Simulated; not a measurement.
# Yb2AlSi2 (P4/mbm): melt, quench and glass, part 3 of 4

Aim: pack the atoms of Yb2AlSi2 (P4/mbm) at random at 1.08 times the crystal's volume, melt them at 2400 K, quench, and relax to a glass.

DFT PBEsol, scalar-relativistic, plane waves, PAW. Earlier steps stand in the parts before.

## (11) Relaxing the quenched cell, volume free

The input, input.yaml:

```yaml
crystal:
  lattice:
    - [7.4803407094, 0.0, 0.0]
    - [0.0, 7.4803407094, 0.0]
    - [0.0, 0.0, 7.4803407094]
  atoms:
    - { symbol: Al, position: [0.5619519564, 0.6676866904, 0.6570433994] }
    - { symbol: Al, position: [0.2664870081, 0.451470701, 0.8185663059] }
    - { symbol: Al, position: [0.1904595159, 0.1330894476, 0.5340630111] }
    - { symbol: Al, position: [0.9285267247, 0.1708105777, 0.8440592938] }
    - { symbol: Si, position: [0.8858978083, 0.1792292027, 0.3296260593] }
    - { symbol: Si, position: [0.3705937119, 0.8705188612, 0.2490644117] }
    - { symbol: Si, position: [0.9552789576, 0.9203302238, 0.6579530268] }
    - { symbol: Si, position: [0.623161154, 0.069549901, 0.1189829296] }
    - { symbol: Si, position: [0.1778831179, 0.6239388068, 0.1036551845] }
    - { symbol: Si, position: [0.551583942, 0.656286397, 0.0093934913] }
    - { symbol: Si, position: [0.7953245211, 0.4378518484, 0.4843274087] }
    - { symbol: Si, position: [0.5633364457, 0.3106239998, 0.8891288056] }
    - { symbol: Yb, position: [0.9074822946, 0.5902852813, 0.8289440815] }
    - { symbol: Yb, position: [0.7882621137, 0.8062866225, 0.3270566401] }
    - { symbol: Yb, position: [0.6117422572, 0.0920905947, 0.5796892978] }
    - { symbol: Yb, position: [0.4615768175, 0.4037830529, 0.3041238422] }
    - { symbol: Yb, position: [0.1928814948, 0.184046849, 0.1207582389] }
    - { symbol: Yb, position: [0.3207064933, 0.9043845052, 0.8682864594] }
    - { symbol: Yb, position: [0.8592958506, 0.4504615796, 0.1211154045] }
    - { symbol: Yb, position: [0.1874537857, 0.6974381434, 0.4931047781] }
basis:
  ecutwfc: 420
kpoints:
  mp_grid: { grid: [1, 1, 1] }
hamiltonian:
  xc: pbesol
scf:
  occupations: { method: gaussian, width: 0.05 }
output:
  forces: true
  stress: true
  eigenvalues: true
relax:
  adjacent_minimum: "off"
  f_tol: 0.05
  max_steps: 45
  cell: { stress_tol: 0.3, fix: [shape] }
```

The run is started by

```
> dft run input.yaml --threads 8 --pin off --max-ram 14336MiB --backend cpu --events-out ev --progress --plain --runs-dir out
```

The program printed, cut to the lines that bear on the results:

```text
Warning: RAYON_NUM_THREADS=8 ignored (pool sized by the plan → 8); use --threads N
[...]
Pseudopotentials: kind: paw
Pseudopotential: Al, paw, valence charge 3, recommended cutoff 420 eV (normal), Al.paw
Pseudopotential: Si, paw, valence charge 4, recommended cutoff 420 eV (normal), Si.paw
Pseudopotential: Yb, paw, valence charge 24, recommended cutoff 420 eV (normal), Yb.paw
Functional definition: PBEsol
[...]
Crystal: 20 atoms, lattice volume = 418.566 Å³
[...]
relax step   6: F+E_penalty+E_count = -116488.94022760 eV  Δ(F+E_penalty+E_count) = -2.445e-1 eV  max|allowed force component| = 3.236e-1 eV/Å  Δτ_max = 0.1956 Å  P = +0.258 GPa  Ω = 416.310 Å³  energy of the carried Pulay correction = +5.164e-4 eV  fix = [alpha, beta, gamma, b/a, c/a]  [...]
relax step   7: F+E_penalty+E_count = -116489.21771784 eV  Δ(F+E_penalty+E_count) = -2.775e-1 eV  max|allowed force component| = 2.716e-1 eV/Å  Δτ_max = 0.2000 Å  P = +0.239 GPa  Ω = 418.018 Å³  energy of the carried Pulay correction = +1.252e-4 eV  fix = [alpha, beta, gamma, b/a, c/a]  [...]
```

## (12) The log goes on: the quenched cell relaxed, volume free

The log, continued, cut to the lines that bear on the results:

```text
relax step   8: F+E_penalty+E_count = -116489.37458907 eV  Δ(F+E_penalty+E_count) = -1.569e-1 eV  max|allowed force component| = 1.506e-1 eV/Å  Δτ_max = 0.1948 Å  P = +0.114 GPa  Ω = 419.829 Å³  energy of the carried Pulay correction = -2.879e-4 eV  fix = [alpha, beta, gamma, b/a, c/a]  [...]
relax step  41: F+E_penalty+E_count = -116491.39601835 eV  Δ(F+E_penalty+E_count) = -5.576e-3 eV  max|allowed force component| = 2.072e-1 eV/Å  Δτ_max = 0.0930 Å  P = -0.013 GPa  Ω = 417.058 Å³  energy of the carried Pulay correction = +3.449e-4 eV  fix = [alpha, beta, gamma, b/a, c/a]  [...]
```

## (13) More of the same log: the quenched cell relaxed, volume free

The log, continued:

```text
relax step  42: F+E_penalty+E_count = -116491.27881047 eV  Δ(F+E_penalty+E_count) = +1.172e-1 eV  max|allowed force component| = 4.089e-1 eV/Å  Δτ_max = 0.1704 Å  P = +0.006 GPa  Ω = 418.389 Å³  energy of the carried Pulay correction = +4.055e-5 eV  fix = [alpha, beta, gamma, b/a, c/a]  (7 SCF iters, dr2 threshold 2.00e-6 eV, rejected (line search))
relax step  43: F+E_penalty+E_count = -116491.40729486 eV  Δ(F+E_penalty+E_count) = -1.128e-2 eV  max|allowed force component| = 7.503e-2 eV/Å  Δτ_max = 0.0501 Å  P = -0.032 GPa  Ω = 417.709 Å³  energy of the carried Pulay correction = +1.958e-4 eV  fix = [alpha, beta, gamma, b/a, c/a]  reactions: b/a +0.604, c/a -1.390 GPa; alpha +1.501, beta +1.593, gamma +0.018 GPa/rad  (10 SCF iters, accepted)
relax step  44: F+E_penalty+E_count = -116491.39736111 eV  Δ(F+E_penalty+E_count) = +9.934e-3 eV  max|allowed force component| = 9.828e-2 eV/Å  Δτ_max = 0.0683 Å  P = +0.039 GPa  Ω = 416.620 Å³  energy of the carried Pulay correction = +4.452e-4 eV  fix = [alpha, beta, gamma, b/a, c/a]  (7 SCF iters, dr2 threshold 3.52e-7 eV, rejected (line search))
relax step  45: F+E_penalty+E_count = -116491.40975097 eV  Δ(F+E_penalty+E_count) = -2.456e-3 eV  max|allowed force component| = 2.572e-2 eV/Å  Δτ_max = 0.0204 Å  P = -0.007 GPa  Ω = 417.258 Å³  energy of the carried Pulay correction = +2.990e-4 eV  fix = [alpha, beta, gamma, b/a, c/a]  reactions: b/a +0.640, c/a -1.390 GPa; alpha +1.524, beta +1.636, gamma -0.003 GPa/rad  (8 SCF iters, accepted)
Initial wavefunctions: pseudopotential atomic-orbital guess (no wavefunctions were taken with the density)
iter 1 solved again at ethr=2.45e-6 eV; its pass at ethr=3.10e-3 eV (dr2=5.78e-3 eV) is discarded
SCF iter   1: F=—  HF=-116491.410012 eV  |F-HF|=—  |Δ(HF+E_count)|=         —  Δρ=3.77e-6  dr2=3.67e-8  ethr=2.45e-6  ⟨swp⟩=3.0  Hψ=1056  notcnv=0
eigensolver tolerance schedule: the retry pair's looser diagonalisation over-reported the residual by 157491.32 of it (diagonalisation noise at an unbounded share of the residual, at the tolerance the schedule requests for it); recorded, not acted on — ethr = c·dr2/N_el stays at c = 1.0e-1
preconditioner: auto → Resta (q_TF=auto, 2.481 Å⁻¹)  ε∞=11.1  [insulator: Δε(μ)=0.411 eV  Ē_g=8.463 eV  σ=0.050 eV  W_gap=1.00  n_scr=92 (ndim 8)  ℏωp=27.0 eV  f_vac=0.000  D(μ)=0.00/eV (n_scr^D=0)  ε∞_Penn≈11.1]
SCF iter   2: F=—  HF=-116491.409751 eV  |F-HF|=—  |Δ(HF+E_count)|=   2.61e-4  Δρ=2.33e-6  dr2=1.64e-8  ethr=1.56e-11  ⟨swp⟩=5.0  Hψ=558  notcnv=0
SCF iter   3: F=—  HF=-116491.409751 eV  |F-HF|=—  |Δ(HF+E_count)|=   2.47e-9  Δρ=1.38e-6  dr2=5.57e-9  ethr=6.95e-12  ⟨swp⟩=1.0  Hψ=142  notcnv=0
iter 4 did not close the SCF: its close was put off for the readings that it lacked (scf_convergence_deferred on its scf_iter line)
SCF iter   4: F=-116491.409751 eV  HF=-116491.409751 eV  |F-HF|=1.02e-10  |Δ(HF+E_count)|=   1.57e-9  Δρ=2.26e-7  dr2=3.00e-10  ethr=2.36e-12  ⟨swp⟩=2.0  Hψ=260  notcnv=0
iter 5 did not close the SCF: its close was put off for the readings that it lacked (scf_convergence_deferred on its scf_iter line)
SCF iter   5: F=-116491.409751 eV  HF=-116491.409751 eV  |F-HF|=1.46e-10  |Δ(HF+E_count)|=  2.91e-11  Δρ=1.56e-7  dr2=8.56e-11  ethr=1.00e-12  ⟨swp⟩=1.0  Hψ=142  notcnv=0
SCF iter   6: F=-116491.409751 eV  HF=-116491.409751 eV  |F-HF|=2.91e-11  |Δ(HF+E_count)|=    0.00e0  Δρ=7.17e-8  dr2=2.04e-11  ethr=1.00e-12  ⟨swp⟩=3.0  Hψ=413  notcnv=0
SCF 46 converged in 6 iterations: F = -116491.409751 eV  dr2 = 2.04e-11
relax step  46: F+E_penalty+E_count = -116491.40975097 eV  Δ(F+E_penalty+E_count) = -5.151e-9 eV  max|allowed force component| = 2.572e-2 eV/Å  Δτ_max = 0.0000 Å  P = -0.008 GPa  Ω = 417.258 Å³  fix = [alpha, beta, gamma, b/a, c/a]  reactions: b/a +0.640, c/a -1.390 GPa; alpha +1.524, beta +1.636, gamma -0.003 GPa/rad  stress off target by 8.24e-3 GPa on what of the cell is left free  SCF on the basis re-selected at this cell (its energy is not comparable with the rows above)  (6 SCF iters)
basis re-selected at this cell: Δ(F+E_penalty+E_count) = -5.151e-9 eV, ΔP = -0.001 GPa vs the last step (what re-selecting the basis moved, of the pressure what is left beyond the Pulay correction that the steps carried, after the strain that the cell walked since its last selection, with what the two solves' SCF thresholds leave and, on support functions, any second-order correction that the steps lacked; it is no measure of the basis error at this ecutwfc). This SCF's stress stands 8.24e-3 GPa from its target on what of the cell is left free (relax.cell.stress_tol is 3.00e-1 GPa) and its largest allowed force component is 2.57e-2 eV/Å (relax.f_tol is 5.00e-2 eV/Å): within both
SCF converged after 6 iterations
Free energy (F): -116491.409751 eV
Harris-Foulkes:  -116491.409751 eV  (|F-HF|=2.91e-11)
Internal energy: -116491.409751 eV  (E = F + TS)
E sigma→0 (E₀):  -116491.409751 eV
Fermi energy:    11.361812 eV
--- Per-component energies (eV) ---
  E_band       = 399.190048
  E_kinetic    = 3309.504806
  E_local      = -55490.506394  (includes V_loc(G=0)·N_el)
  E_nonlocal   = 4606.241447
  E_hartree    = 24589.652234
  E_xc         = -1919.360488
  E_vxc        = -2149.880296  (∫ρ·V_xc dr)
  E_paw        = -63662.549036  (= ΣΔE_a)
  E_vpaw       = 944.525519  (= ΣTr[D̂ρ^β])
  E_aug_tail   = 0.000062  (compensation charges beyond the density's cutoff)
  E_ewald      = -27933.754975
  E_core_change = 9.362594  (= ΣΔE_core)
  E_smearing   = -0.000000  (= −TS)
  E_closure    = -0.000000  (closes the sum)
  Σ components = -116491.409751   (vs F -116491.409751, Δ=0.00e0)
--- Forces (eV/Å), atoms counted from 1 ---
  atom   1  Al     0.00395702     0.00145525    -0.00227223
  atom   2  Al    -0.00621175     0.00321953    -0.00603830
  atom   3  Al    -0.00019142    -0.00799209    -0.00631488
  atom   4  Al    -0.00895368    -0.00307287     0.00628198
  atom   5  Si    -0.00981738    -0.00666250    -0.00517181
  atom   6  Si    -0.01971381     0.00275219     0.00250643
  atom   7  Si     0.00677206    -0.00068846    -0.01137913
  atom   8  Si     0.00172654    -0.01260611     0.01141207
  atom   9  Si    -0.00146572    -0.00302447     0.00755340
  atom  10  Si     0.00133160     0.00758392     0.00957946
  atom  11  Si     0.00143498     0.00935775    -0.00315285
  atom  12  Si     0.00427584    -0.00393367    -0.00548674
  atom  13  Yb    -0.00002799     0.00192306     0.00529632
  atom  14  Yb    -0.00027893     0.00179794    -0.00392289
  atom  15  Yb     0.00311662    -0.00965071    -0.00443366
  atom  16  Yb     0.00809083     0.00845101     0.00255717
  atom  17  Yb     0.00841848    -0.01681926     0.00517302
  atom  18  Yb     0.00491663     0.00320688    -0.00406829
  atom  19  Yb    -0.00284416     0.02572020     0.00631551
  atom  20  Yb     0.00546338    -0.00101765    -0.00443336
  max |Σ_I F_I| component: 1.22e-6 eV/Å
--- Stress (GPa, compression-positive) ---
        0.741251       0.003092      -1.636049
        0.003092       0.632180      -1.523597
       -1.636049      -1.523597      -1.398144
  P = ⅓ Tr σ = -0.0082 GPa (-0.082 kbar)
--- Band table (eV) ---
  k-point 0: bands = ["-40.1772", "-40.0730", "-40.0242", "-40.0074", "-39.9854", "-39.9511", "-39.9406", "-39.8629", "-12.7817", "-12.6700", "-12.6150", "-12.5753", "-12.5314", "-12.5115", "-12.4876", "-12.4730", "-12.4538", "-12.4410", "-12.4196", "-12.3880", "-12.3768", "-12.3257", "-12.3145", "-12.3095", "-12.2638", "-12.2476", "-12.2386", "-12.2056", "-12.1850", "-12.1800", "-12.1219", "-12.0622", "0.1711", "1.9782", "2.1494", "2.5185", "3.3470", "3.9402", "4.4444", "5.2577", "5.6185", "5.9360", "6.2229", "6.9477", "7.2626", "7.3221", "7.4809", "7.5868", "7.8980", "8.1813", "8.3436", "8.5506", "8.8836", "9.0557", "9.2197", "9.3850", "9.5942", "9.7104", "9.8108", "10.1582", "10.2916", "10.3601", "10.5679", "10.5947", "10.6442", "10.6600", "10.6812", "10.6858", "10.7058", "10.7136", "10.7231", "10.7432", "10.7505", "10.7613", "10.7722", "10.7802", "10.7860", "10.7922", "10.7986", "10.8040", "10.8155", "10.8220", "10.8252", "10.8296", "10.8415", "10.8461", "10.8496", "10.8566", "10.8623", "10.8904", "10.8936", "10.8981", "10.9023", "10.9145", "10.9171", "10.9259", "10.9377", "10.9421", "10.9458", "10.9570", "10.9612", "10.9669", "10.9741", "10.9762", "10.9895", "11.0020", "11.0028", "11.0119", "11.0224", "11.0297", "11.0334", "11.0458", "11.0524", "11.0621", "11.0648", "11.0766", "11.1038", "11.1565", "11.5671", "11.7243", "11.9121", "12.0482", "12.2898", "12.4414", "12.4789", "12.5405", "12.7752", "12.8751", "12.9577", "13.2750", "13.3249", "13.3368", "13.5383", "13.6422", "13.8606", "14.0057", "14.0631", "14.1577", "14.2242", "14.3668", "14.5047", "14.5820"]
--- Relaxed structure (45 steps of the walk, 40 accepted, 1 SCFs on fresh bases) ---
  F+E_penalty+E_count = -116491.40975097 eV   max|allowed force component| = 2.572e-2 eV/Å   (the final SCF, on the basis selected at the relaxed cell)
  cell:  # Å, volume = 417.2581 Å³
    - [7.472540438932974, -1.3809095911703616e-110, 7.219462216877415e-111]
    - [-1.3809095911703616e-110, 7.472540438932974, 7.185135962836339e-112]
    - [7.219462216877415e-111, 7.185135962836339e-112, 7.472540438932974]
  atoms:
    - { symbol: Al, position: [0.5461250864348017, 0.6276559261166548, 0.6176545641632802] }
    - { symbol: Al, position: [0.28877186745937306, 0.44422220818147085, 0.8987108524414517] }
    - { symbol: Al, position: [0.26148364360447846, 0.22073583844606912, 0.595528050590336] }
    - { symbol: Al, position: [0.9318705181139068, 0.26380988115153575, 0.7136233124578515] }
    - { symbol: Si, position: [0.7918956156676793, 0.14434100610763112, 0.22775422719339625] }
    - { symbol: Si, position: [0.3930725835798346, 0.7905118402674522, 0.34933979601752796] }
    - { symbol: Si, position: [1.015347975117713, 0.9747447128736881, 0.5678688186473985] }
    - { symbol: Si, position: [0.5074350088908963, 0.03718540435565409, 0.18360409181144233] }
    - { symbol: Si, position: [0.1484523320057287, 0.7227012566205244, 0.1427156905048293] }
    - { symbol: Si, position: [0.6099952526096821, 0.5683248488683998, -0.04973032738584765] }
    - { symbol: Si, position: [0.7880907721070884, 0.421679796720271, 0.4500771464489234] }
    - { symbol: Si, position: [0.6509310600352487, 0.23253054694794853, 0.9272253960063005] }
    - { symbol: Yb, position: [0.8549977841158921, 0.87938956051675, 0.8890116150351763] }
    - { symbol: Yb, position: [0.7825294468483355, 0.7770148328569693, 0.30280252675434105] }
    - { symbol: Yb, position: [0.6143614171306678, 0.07118909739888607, 0.5560192244006282] }
    - { symbol: Yb, position: [0.4485947168783203, 0.41140794885983345, 0.2630331590766047] }
    - { symbol: Yb, position: [0.1579650116957364, 0.09422957167559823, 0.22806174651643998] }
    - { symbol: Yb, position: [0.3587657000448894, 0.8912332941067076, 0.8600107326617169] }
    - { symbol: Yb, position: [0.9367284261375072, 0.4389869950721534, 0.07951947978523224] }
    - { symbol: Yb, position: [0.11247175252222065, 0.6082687188558025, 0.5361119670729723] }
```

It took 70 s on 8 threads of Arm Neoverse V1, shared host; peak memory 0.57 GiB.

Relaxation path, one in 2:

```tsv
step	energy from step 1 (eV/cell)	largest force component (eV/Å)	pressure (GPa)	volume (Å³)
1	0.0000	1.3655	0.49	418.57
3	-1.3582	0.3690	0.22	414.77
5	-1.8788	0.3511	0.03	416.25
7	-2.4008	0.2716	0.24	418.02
9	-2.6063	0.2625	-0.02	421.74
11	-2.6573	0.1946	-0.06	422.92
13	-2.8246	0.3062	-0.10	421.74
15	-3.0848	0.3348	0.09	421.24
17x	-3.0440	0.8212	0.17	424.40
19	-3.2137	0.1529	-0.01	423.58
21	-3.2885	0.1221	0.10	422.02
23	-3.4166	0.3716	0.03	422.73
25	-3.7822	0.7821	0.02	422.09
27	-4.1791	0.3665	0.04	421.14
29	-4.3340	0.2584	0.05	422.77
31	-4.3925	0.2307	-0.03	423.98
33	-4.4246	0.1835	0.05	425.03
35	-4.4414	0.1464	-0.06	424.96
37	-4.4825	0.1158	-0.10	423.29
39	-4.5678	0.1525	0.02	417.90
41	-4.5791	0.2072	-0.01	417.06
43	-4.5904	0.0750	-0.03	417.71
45	-4.5928	0.0257	-0.01	417.26
46	-4.5928	0.0257	-0.01	417.26
```

Step 1 is the start. Step 46 repeats the geometry before on a plane-wave basis chosen anew for that cell, so the energy can jump there without any move; the table keeps such jumps. 5 steps were tried and not accepted (marked x).

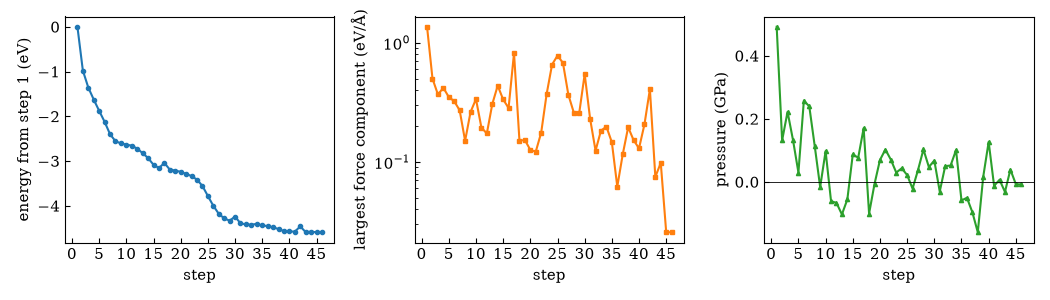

Energy, largest force and pressure along the relaxation.

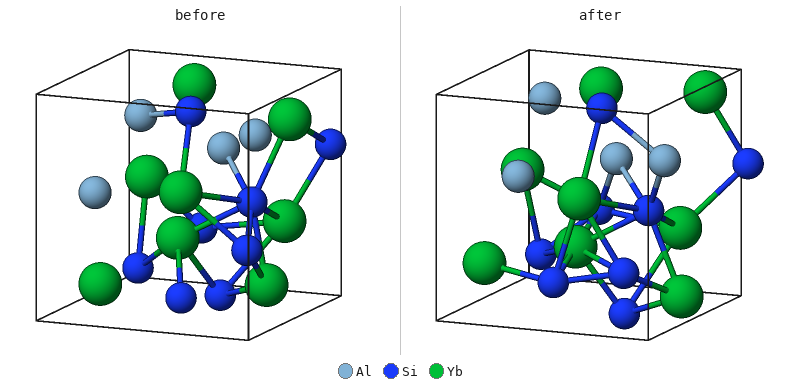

Before and after, at one scale. Each atom of the cell is drawn once.

| input's cell | before | after | change |
| --- | --- | --- | --- |
| a (Å) | 7.480 | 7.473 | -0.1 % |
| b (Å) | 7.480 | 7.473 | -0.1 % |
| c (Å) | 7.480 | 7.473 | -0.1 % |
| volume (Å³/atom) | 20.93 | 20.86 | -0.3 % |

Largest move: Yb13, 2.24 Å, apart from the change of the cell.

(Part 3 of 4 ends here.)
